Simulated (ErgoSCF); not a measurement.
# OH (SMILES [OH]): UBLYP/aug-cc-pVTZ

What is the vertical electron affinity of OH at UBLYP/aug-cc-pVTZ? 

Program for the calculation: ErgoSCF 3.8.

12 further runs of the same task are left out: 1 that didn't finish, 11 set aside as unsound or not needed.

**Experimental background.**

The best established values for the free radical concern the A ²Σ⁺–X ²Π transition. Comb-referenced laser-induced fluorescence on a cold molecular beam puts the v = 0 origin of A at 971954529.2 MHz for ¹⁶OH and at 973940524.8 MHz for ¹⁶OD, the latter with errors of 0.021 and 0.062 MHz [1]. These are origins of an effective Hamiltonian written in N². The stretch is softer in A than in X, so zero-point energy lowers the origin by roughly 280 cm⁻¹ in OH and 200 cm⁻¹ in OD relative to the difference between the potential minima.

For OD, a fit to earlier term values gives 32528.873 cm⁻¹, counted from the lowest X level [2]. This is about 42 cm⁻¹ above the beam value because the zero of energy differs.

The rotational constants of A (v = 0) are 508601.5809 ± 0.0053 MHz for OH and 271124.841 ± 0.013 MHz for OD [1]. For X (v = 0), a global fit from earlier work gives 555661.4693 and 296158.6891 MHz [1], while another set based on earlier data has 18.5504 and 9.8831 cm⁻¹ [2]. The two OH values differ by about 0.016 cm⁻¹, probably through the form of the Hamiltonian. The spin-orbit constant of X in OH, also from earlier data, is −139.0746 cm⁻¹ [2].

Hyperfine constants of A (v = 0) come from fits that join the beam lines to earlier splittings. For the proton, b_F is 772.077 ± 0.026 MHz and c is 161.732 ± 0.068 MHz; for the deuteron they are 118.468 ± 0.020 and 24.863 ± 0.056 MHz, with eQq₀ = 0.277 ± 0.026 MHz [1]. The ratios of H to D, near 6.5, are those expected from the nuclear moments.

The D ²Σ⁻ state was measured by vacuum-ultraviolet Fourier-transform absorption in discharges through water vapour and helium. Counted from the lowest X level, its v = 0 and v = 1 origins are 81798.3457 ± 0.0084 and 84361.745 ± 0.033 cm⁻¹ in OH, and 81904.8700 ± 0.0092 and 83813.5024 ± 0.0059 cm⁻¹ in OD [2]. The vibrational intervals are thus 2563.40 and 1908.63 cm⁻¹. In OD, B is 8.22893 ± 0.00045 cm⁻¹ for v = 0 and 8.0568 ± 0.0059 cm⁻¹ for v = 1 [2].

Matrix values are less direct. The OH stretch lies at 3548.5 cm⁻¹ in irradiated, carbon-doped solid argon at 10 K [4]. A harmonic frequency for the free radical should be roughly 190 cm⁻¹ higher, mostly through anharmonicity, with some 20 cm⁻¹ due to the matrix. In solid neon at 7 K, OH from photolysed trace water shows sharp lines at 308 and 283 nm [3], which match the 0–0 and 1–0 bands of A–X.

The most doubtful value for structural comparison is B = 15.201 ± 0.014 cm⁻¹ for D (v = 0) in OH, a locally perturbed level fitted with higher-order terms [2]. It is about two per cent below what mass scaling from OD gives.

Sources

[1] "Precision spectra of $A\, ^2\Sigma^+,v'=0 \leftarrow X\, ^2\Pi_{3/2},v''=0,J''=3/2$ transitions in $^{16}$OH and $^{16}$OD" (2018, arXiv:1805.10194)
[2] "High-resolution one-photon absorption spectroscopy of the $D\,{}^2\Sigma^- \leftarrow X\,{}^2\Pi$ system of radical OH and OD" (2017, arXiv:1709.02509)
[3] "Can neutral and ionized PAHs be carriers of the UV extinction bump and the diffuse interstellar bands?" (2011, arXiv:1108.2972)
[4] "Laboratory experiments on the low temperature formation of carbonaceous grains in the ISM" (2017, arXiv:1710.08445)

This is context; the session makes no direct comparison.

## Step 1: The system as given

The species is OH (2 atoms), meant as a doublet with charge 0. As SMILES, `[OH]`. Geometry: relaxed at PBE0-D4/def2-TZVP.

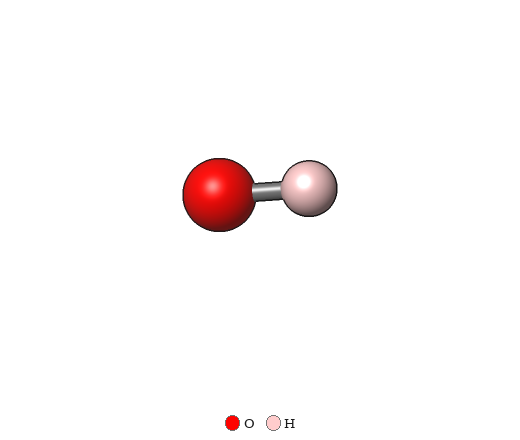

Viewed from a chosen angle; oxygen red, hydrogen pink.

## Step 2: The energy at UBLYP/aug-cc-pVTZ

Input file ergo.in:

```
set_nthreads(1)
molecule_inline Angstrom
O        0.415880      -0.133150       0.214550
H       -0.415880       0.133150      -0.214550
EOF
XC.sparse_mode = 0
scf.use_diagonalization = 1
spin_polarization = 1
scf.max_number_of_iterations = 120
XC.radint = 1e-11
scf.output_mulliken_pop = 1
XC.angint = 41
scf.convergence_threshold = 1e-06
basis = "aug-cc-pVTZ"
tmpdir = "."
run "BLYP"
```

The basis set aug-cc-pVTZ is read from a file made from the Basis Set Exchange's data (not shown).

Command:

```console
$ ergo ergo.in
```

Log:

```text
[...]
INDF Weighted mixed functional:
[...]
INSC Energy   1 =        -13.69055805976
[...]
INDE E_LUMO =         -0.24046992598
[...]
INSC Energy  11 =        -75.75567438235  ( diff     -0.000000000549250 )
[...]
RESC CONVERGED after  11 iterations.
RESC FINAL ENERGY:        -75.75567438235
RESC FINAL <S2> =          0.75225002761
[...]
INSC SCF: dipole_moment_x [atomic units] =      -0.53780964
INSC SCF: dipole_moment_y [atomic units] =       0.17218793
INSC SCF: dipole_moment_z [atomic units] =      -0.27745281
[...]
```

It took 12 s on 1 thread of Arm Neoverse N1, shared host; peak memory 0.26 GiB.

## Step 3: The singlet anion, same level

Input file run.inp:

```
set_nthreads(1)
XC.sparse_mode = 0
scf.use_diagonalization = 1
scf.convergence_threshold = 1e-06
charge = -1
XC.radint = 1e-11
scf.output_mulliken_pop = 1
scf.max_number_of_iterations = 120
spin_polarization = 0
tmpdir = "."
basis = "aug-cc-pVTZ"
XC.angint = 41
molecule_inline
O      0.78589930    -0.25161703     0.40544074
H     -0.78589930     0.25161703    -0.40544074
EOF
run "BLYP"
```

The basis set aug-cc-pVTZ is read from a file made from the Basis Set Exchange's data (not shown).

Command:

```console
$ ergo < run.inp
```

Log:

```text
[...]
INDF Weighted mixed functional:
[...]
INSC Energy   1 =        -13.50816977478
[...]
INDE E_LUMO =          0.13387652486
[...]
INSC Energy  31 =        -75.82730264210  ( diff     -0.000000000002871 )
[...]
RESC CONVERGED after  31 iterations.
RESC FINAL ENERGY:        -75.82730264210
[...]
INSC SCF: dipole_moment_x [atomic units] =      -1.06268213
INSC SCF: dipole_moment_y [atomic units] =       0.34023307
INSC SCF: dipole_moment_z [atomic units] =      -0.54823134
[...]
```

Run time: 29 s. Hardware: 1 thread of Arm Neoverse N1, shared host; peak memory 0.26 GiB.

## Step 4: What came out

Level: UBLYP/aug-cc-pVTZ.

| quantity | value |
| --- | --- |
| doublet OH: total energy | -75.75567 Eh |
| doublet OH: dipole moment | 1.60 D |
| doublet OH: ⟨S²⟩ | 0.752 |
| singlet anion: total energy | -75.82730 Eh |
| vertical electron affinity (to the singlet anion) | 1.949 eV |

What this shows: At fixed nuclei the extra electron is bound by 1.95 eV (45 kcal/mol).
